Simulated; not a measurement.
# BSiH4 (doublet): a spread of methods, bases and active spaces at a displaced geometry (v1)

Aim: run BSiH4 (doublet) at one geometry under a spread of methods, basis sets, frozen cores, active spaces and options, and see what each costs and gives.

Method: the settings change from run to run; program: unnamed code, Gaussian basis.

**1. What is computed**

The geometry is a PBE0/def2-TZVP stationary point (not a proven minimum) with its atoms shifted at random (size 0.040 Å).

6 atoms, charge 0, spin multiplicity 2.

Atoms are counted from 1 here; the program's logs count them from 0.

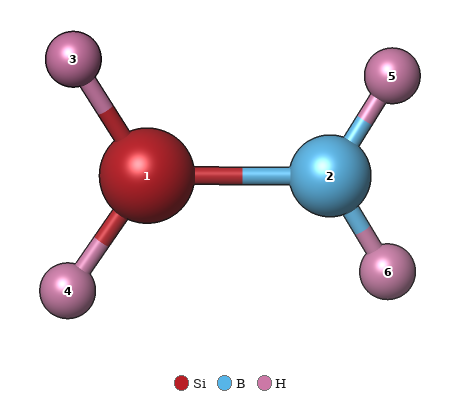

The structure; silicon red, boron blue, hydrogen pink; atoms are numbered from 1 in the order of the file.

**2. CCSD on ROHF/def2-SVP**

in.yaml

```yaml
crystal:
  periodic: [false, false, false]
  atoms:
    - {symbol: Si, position_ang: [0.003517, 0.003982, 0.569745]}
    - {symbol: B, position_ang: [0.002684, -0.012161, -1.363797]}
    - {symbol: H, position_ang: [0.050648, 1.265873, 1.362885]}
    - {symbol: H, position_ang: [-0.052129, -1.234389, 1.392687]}
    - {symbol: H, position_ang: [-0.094513, 1.037550, -2.020205]}
    - {symbol: H, position_ang: [-0.030803, -1.049541, -1.983021]}
basis:
  gaussian: {orbitals: def2-SVP, fitting: {mean_field: def2-universal-jkfit}}
magnetization: {spin_polarized: false, initial_magnetization: 1}
correlation: {method: ccsd, electrons: outside_noble_gas, diis_vectors: 4}
```

Started as:

```console
dft run in.yaml --threads 1 --pin off --events-out ev --progress --plain --max-ram 2393MiB
```

Output:

```text
Functional definition: HF
  name "HF"
  cite "Fock, Z. Phys. 61, 126 (1930) doi:10.1007/BF01340294"
  parent pbe
  exchange = exact_x
  correlation = 0
275 factors; integrals over basis functions are off by at most 3.6e-1 eV
mean field evaluation 1: about -8591.1763 eV, gradient 1.4e1 eV
mean field evaluation 2: about -8592.1381 eV, gradient 4.6e0 eV
mean field evaluation 4: about -8592.2608 eV, gradient 4.2e-1 eV
mean field evaluation 8: about -8591.1760 eV, gradient 1.4e1 eV
mean field evaluation 16: about -8587.9945 eV, gradient 1.4e0 eV
mean field -8592.26437318 eV, -315.7598916686 hartree, gradient 1.6e-6 eV, S^2 0.750000; 0 other end points of the search recorded, 0 dependent functions left out
6 core orbitals not correlated: weight in the atoms' cores, before any rotation towards them, 1.000 or more for the frozen orbitals, at most 0.000 for the correlated occupied ones
reference -8592.26437318 eV, -315.7598916686 hartree; 6, 5 occupied and 40, 41 virtual orbitals, 275 factors
second order -4.75734215 eV of doubles, -0.04142628 eV of singles
cycle   1  -5.59295733 eV  change   -7.9e-1 eV  update   6.5e-2
cycle   2  -5.86154763 eV  change   -2.7e-1 eV  update   2.2e-2
cycle   3  -5.87456556 eV  change   -1.3e-2 eV  update   6.4e-3
cycle   4  -5.87303353 eV  change    1.5e-3 eV  update   2.9e-3
cycle   5  -5.87241891 eV  change    6.1e-4 eV  update   1.4e-3
cycle   6  -5.87252934 eV  change   -1.1e-4 eV  update   5.0e-4
cycle   7  -5.87263032 eV  change   -1.0e-4 eV  update   1.7e-4
cycle   8  -5.87260312 eV  change    2.7e-5 eV  update   6.5e-5
cycle   9  -5.87260362 eV  change   -5.0e-7 eV  update   2.2e-5
cycle  10  -5.87259796 eV  change    5.7e-6 eV  update   8.8e-6
Total energy: -8598.13697114 eV, -315.9757056629 hartree
```

It took 0.87 s on 1 thread of AMD EPYC 7R43, shared host.

From the report: correlation -5.8726 eV; T1 0.016; largest double amplitude 0.04.

**3. HF/def2-SVP**

in.yaml, as its differences from that of step 2:

```diff
@@ -10,4 +10,5 @@
 basis:
-  gaussian: {orbitals: def2-SVP, fitting: {mean_field: def2-universal-jkfit}}
-magnetization: {spin_polarized: false, initial_magnetization: 1}
-correlation: {method: ccsd, electrons: outside_noble_gas, diis_vectors: 4}
+  gaussian: {orbitals: def2-SVP}
+magnetization: {spin_polarized: true, initial_magnetization: 1}
+hamiltonian: {xc: hf}
+output: {forces: true, orbitals: {seedname: orbitals}}
```

The command is unchanged.

Output, cut to the lines that bear on the results:

```text
Functional definition: HF
  name "HF"
  cite "Fock, Z. Phys. 61, 126 (1930) doi:10.1007/BF01340294"
  parent pbe
[...]
519 factors; integrals over basis functions are off by at most 1.3e-3 eV
[...]
mean field -8592.34025580 eV, -315.7626803033 hartree, gradient 1.8e-5 eV, S^2 0.761705; 0 other end points of the search recorded, 0 dependent functions left out
[...]
reference -8592.34025580 eV, -315.7626803033 hartree; 12, 11 occupied and 40, 41 virtual orbitals, 519 factors
Total energy: -8592.34025580 eV, -315.7626803033 hartree
Atom 0 at     0.003517     0.003982     0.569745 Å, force     0.037781     0.099216     0.356651 eV/Å
Atom 1 at     0.002684    -0.012161    -1.363797 Å, force    -0.442541     0.560574    -1.070327 eV/Å
Atom 2 at     0.050648     1.265873     1.362885 Å, force    -0.021539    -0.320997    -0.055521 eV/Å
Atom 3 at    -0.052129    -1.234389     1.392687 Å, force     0.057090     0.257911    -0.047564 eV/Å
Atom 4 at    -0.094513     1.037550    -2.020205 Å, force     0.248155    -0.748512     0.612907 eV/Å
Atom 5 at    -0.030803    -1.049541    -1.983021 Å, force     0.121053     0.151807     0.203853 eV/Å
Dipole moment:     0.016094    -0.009192     0.156548 e Å
```

Wall time 0.45 s (1 thread of AMD EPYC 7R43, shared host).

From the report: ⟨S²⟩ of the determinant 0.762 (pure doublet: 0.75).

**4. CCSDT on ROHF/STO-3G**

in.yaml, as its differences from that of step 3:

```diff
@@ -10,5 +10,4 @@
 basis:
-  gaussian: {orbitals: def2-SVP}
-magnetization: {spin_polarized: true, initial_magnetization: 1}
-hamiltonian: {xc: hf}
-output: {forces: true, orbitals: {seedname: orbitals}}
+  gaussian: {orbitals: STO-3G}
+magnetization: {spin_polarized: false, initial_magnetization: 1}
+correlation: {method: ccsdt, electrons: all}
```

The command is unchanged.

Output, cut to the lines that bear on the results:

```text
Functional definition: HF
  name "HF"
  cite "Fock, Z. Phys. 61, 126 (1930) doi:10.1007/BF01340294"
  parent pbe
[...]
302 factors; integrals over basis functions are off by at most 3.5e-8 eV
[...]
mean field -8495.50485215 eV, -312.2040448566 hartree, gradient 1.2e-6 eV, S^2 0.750000; 1 other end points of the search recorded, 0 dependent functions left out
[...]
reference -8495.50485215 eV, -312.2040448566 hartree; 12, 11 occupied and 6, 7 virtual orbitals, 302 factors
second order -2.06928778 eV of doubles, -0.02709406 eV of singles
cycle   1  -2.65853079 eV  change   -5.6e-1 eV  update   7.0e-2
[...]
cycle  13  -3.04479220 eV  change   -2.7e-6 eV  update   2.2e-6
Total energy: -8498.54964435 eV, -312.3159389061 hartree
```

Run time: 1.7 s. Hardware: 1 thread of AMD EPYC 7R43, shared host.

From the report: correlation -3.0448 eV; T1 0.014; largest double amplitude 0.05.

**5. NEVPT4(SD)(3,2)/STO-3G**

in.yaml, as its differences from that of step 4:

```diff
@@ -12,2 +12,2 @@
 magnetization: {spin_polarized: false, initial_magnetization: 1}
-correlation: {method: ccsdt, electrons: all}
+correlation: {method: fic_nevpt4_sd, electrons: outside_noble_gas, active_space: {window: {electrons: 3, orbitals: 2}}}
```

Launched as before.

Output:

```text
Functional definition: HF
  name "HF"
  cite "Fock, Z. Phys. 61, 126 (1930) doi:10.1007/BF01340294"
  parent pbe
  exchange = exact_x
  correlation = 0
209 factors; integrals over basis functions are off by at most 7.0e-5 eV
mean field evaluation 1: about -8494.5999 eV, gradient 1.2e1 eV
mean field evaluation 2: about -8494.6099 eV, gradient 1.2e1 eV
mean field evaluation 4: about -8495.4752 eV, gradient 9.6e-1 eV
mean field evaluation 8: about -8495.5047 eV, gradient 2.0e-2 eV
mean field -8495.50474935 eV, -312.2040410786 hartree, gradient 2.7e-6 eV, S^2 0.750000; 0 other end points of the search recorded, 0 dependent functions left out
reference -8495.50474935 eV, -312.2040410786 hartree; 12, 11 occupied and 6, 7 virtual orbitals, 209 factors
state -8495.50474935 eV, -312.2040410786 hartree
state -8495.50474935 eV, -312.2040410786 hartree; corrected -8498.29767423 eV, -312.3066791749 hartree
WARN: 1 active orbitals are nearly empty or full. The corrections depend on them more than the energy does, and are more stable in an active space without them
Total energy: -8498.29767423 eV, -312.3066791749 hartree
```

Run time: 0.27 s. Hardware: 1 thread of AMD EPYC 7R43, shared host.

From the report: 2 determinants; active occupations 2.00, 1.00. The report marks this result as in doubt.

**6. BCCD(T) on UHF/def2-SVP**

in.yaml, as its differences from that of step 5:

```diff
@@ -10,4 +10,4 @@
 basis:
-  gaussian: {orbitals: STO-3G}
-magnetization: {spin_polarized: false, initial_magnetization: 1}
-correlation: {method: fic_nevpt4_sd, electrons: outside_noble_gas, active_space: {window: {electrons: 3, orbitals: 2}}}
+  gaussian: {orbitals: def2-SVP}
+magnetization: {spin_polarized: true, initial_magnetization: 1}
+correlation: {method: bccd_t, electrons: outside_noble_gas}
```

Launched as before.

Output, cut to the lines that bear on the results:

```text
Functional definition: HF
  name "HF"
  cite "Fock, Z. Phys. 61, 126 (1930) doi:10.1007/BF01340294"
  parent pbe
[...]
519 factors; integrals over basis functions are off by at most 1.3e-3 eV
[...]
mean field -8592.34025580 eV, -315.7626803033 hartree, gradient 2.6e-6 eV, S^2 0.761705; 0 other end points of the search recorded, 0 dependent functions left out
6 core orbitals not correlated: weight in the atoms' cores, before any rotation towards them, 1.000 or more for the frozen orbitals, at most 0.000 for the correlated occupied ones
reference -8592.34025580 eV, -315.7626803033 hartree; 6, 5 occupied and 40, 41 virtual orbitals, 519 factors
second order -4.71906989 eV of doubles, -0.00000000 eV of singles
cycle   1  -5.52201981 eV  change   -8.0e-1 eV  update   6.6e-2
[...]
cycle  10  -5.79511437 eV  change    2.1e-6 eV  update   9.8e-6
perturbative correction -0.15607477 eV, -0.0057356422 hartree
Total energy: -8598.29144494 eV, -315.9813824704 hartree
```

Run time: 1.9 s. Hardware: 1 thread of AMD EPYC 7R43, shared host.

From the report: ⟨S²⟩ of the determinant 0.762 (pure doublet: 0.75); correlation -5.9512 eV; largest double amplitude 0.04.

**7. CCSD(T) on ROHF/cc-pVDZ**

in.yaml, as its differences from that of step 6:

```diff
@@ -10,4 +10,6 @@
 basis:
-  gaussian: {orbitals: def2-SVP}
-magnetization: {spin_polarized: true, initial_magnetization: 1}
-correlation: {method: bccd_t, electrons: outside_noble_gas}
+  gaussian: {orbitals: cc-pVDZ}
+magnetization: {spin_polarized: false, initial_magnetization: 1}
+correlation: {method: ccsd_t, electrons: outside_noble_gas}
+scf: {lower_state_search: off}
+output: {forces: true}
```

The command is unchanged.

Output, cut to the lines that bear on the results:

```text
Functional definition: HF
  name "HF"
  cite "Fock, Z. Phys. 61, 126 (1930) doi:10.1007/BF01340294"
  parent pbe
[...]
486 factors; integrals over basis functions are off by at most 1.2e-3 eV
[...]
mean field -8595.30987386 eV, -315.8718117541 hartree, gradient 3.4e-6 eV, S^2 0.750000; 0 other end points of the search recorded, 0 dependent functions left out
6 core orbitals not correlated: weight in the atoms' cores, before any rotation towards them, 1.000 or more for the frozen orbitals, at most 0.000 for the correlated occupied ones
reference -8595.30987386 eV, -315.8718117541 hartree; 6, 5 occupied and 40, 41 virtual orbitals, 486 factors
second order -4.78982124 eV of doubles, -0.04258916 eV of singles
cycle   1  -5.64629010 eV  change   -8.1e-1 eV  update   6.6e-2
[...]
cycle  12  -5.93242164 eV  change    1.7e-8 eV  update   1.5e-6
perturbative correction -0.15074264 eV, -0.0055396900 hartree
[...]
Total energy: -8601.39303814 eV, -316.0953639182 hartree
Atom 0 at     0.003517     0.003982     0.569745 Å, force     0.039919     0.091850     0.109994 eV/Å
Atom 1 at     0.002684    -0.012161    -1.363797 Å, force    -0.369564     0.556984    -0.893769 eV/Å
Atom 2 at     0.050648     1.265873     1.362885 Å, force    -0.014349    -0.096708     0.109715 eV/Å
Atom 3 at    -0.052129    -1.234389     1.392687 Å, force     0.039243     0.039916     0.124681 eV/Å
Atom 4 at    -0.094513     1.037550    -2.020205 Å, force     0.204311    -0.495043     0.473988 eV/Å
Atom 5 at    -0.030803    -1.049541    -1.983021 Å, force     0.100440    -0.096998     0.075392 eV/Å
Dipole moment:     0.012449    -0.006856     0.226886 e Å
Checks for a lower state left out: starts, cluster_reference, orbital_swaps, neighbouring_geometries, increment
```

It took 4.5 s on 1 thread of AMD EPYC 7R43, shared host.

From the report: correlation -6.0832 eV; T1 0.016; largest double amplitude 0.03.

**8. All runs side by side**

Where basis and cores are those of an earlier UCCSDT(Q)/cc-pVDZ run (-8601.4303 eV), and the state is the same kind, the miss against it is given. † marks a result that the program doubts.

| level | correlated | functions | energy (eV) | from UCCSDT(Q) (meV) | time |
| --- | --- | --- | --- | --- | --- |
| CCSD on ROHF/def2-SVP | outside noble gas | 52 | -8598.1370 |  | 0.87 s |
| HF/def2-SVP |  | 52 | -8592.3403 |  | 0.45 s |
| CCSDT on ROHF/STO-3G | all | 18 | -8498.5496 |  | 1.7 s |
| NEVPT4(SD)(3,2)/STO-3G † | outside noble gas | 18 | -8498.2977 |  | 0.27 s |
| BCCD(T) on UHF/def2-SVP | outside noble gas | 52 | -8598.2914 |  | 1.9 s |
| CCSD(T) on ROHF/cc-pVDZ | outside noble gas | 52 | -8601.3930 | 37.3 | 4.5 s |

**9. Results**

| quantity | value |
| --- | --- |
| runs | 6 |
| quickest | NEVPT4(SD)(3,2)/STO-3G †, 0.27 s |
| slowest | CCSD(T) on ROHF/cc-pVDZ, 4.5 s |

Total energies in different bases, with other cores or another treatment of relativity can't be set against each other. CCSD(T) on ROHF/cc-pVDZ took 17 times as long as NEVPT4(SD)(3,2)/STO-3G †; the jobs differ in more than the method.
